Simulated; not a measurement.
# Optical absorption of tellurium by r²SCAN, PBE and LDA

Tellurium (Te), trigonal, space group P3₁21 (No. 152), a = 4.454 Å and c = 5.924 Å. The same cell was run with r²SCAN, PBE and LDA on 9 × 9 × 5 k-points, for independent particles. The plot shows ε₂ for a field across the optic axis.

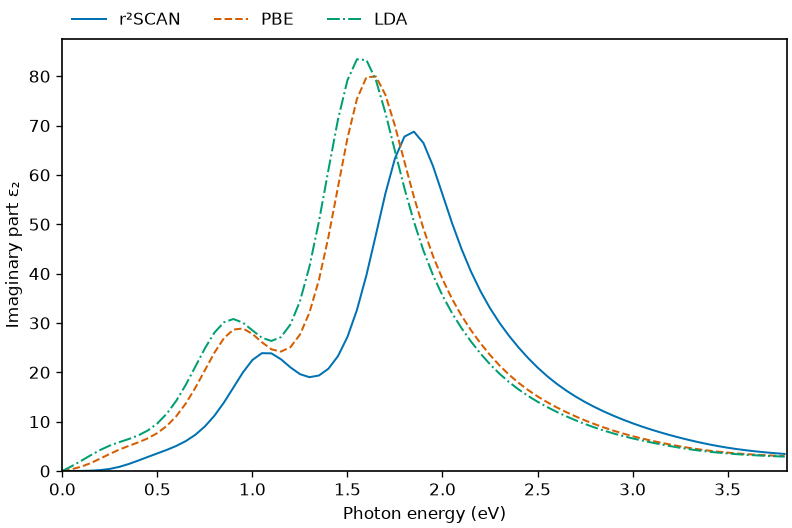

| functional | ε∞, field across the optic axis | one peak of ε₂ (eV) |
| --- | --- | --- |
| r²SCAN | 31.90 | 1.8 |
| PBE | 41.96 | 1.6 |
| LDA | 46.83 | 1.6 |

Small bumps can be left over from the k-mesh. Local fields are left out. These functionals as a rule give too small a gap, while the missing spin–orbit coupling, sizeable for Te, as a rule widens it.

Values given without a source come from calculations.

Run times and hardware (SCF and optical response, Te, 3 atoms, k-mesh 6×6×4, dense mesh 9×9×5), all on 4 threads of Intel Xeon 6975P-C (Granite Rapids), shared host:

| level | cutoff | wall time |
| --- | --- | --- |
| PBE | 420 eV | 5.1 min |
| LDA | 420 eV | 5.2 min |
| r2SCAN | 500 eV | 5.4 min |
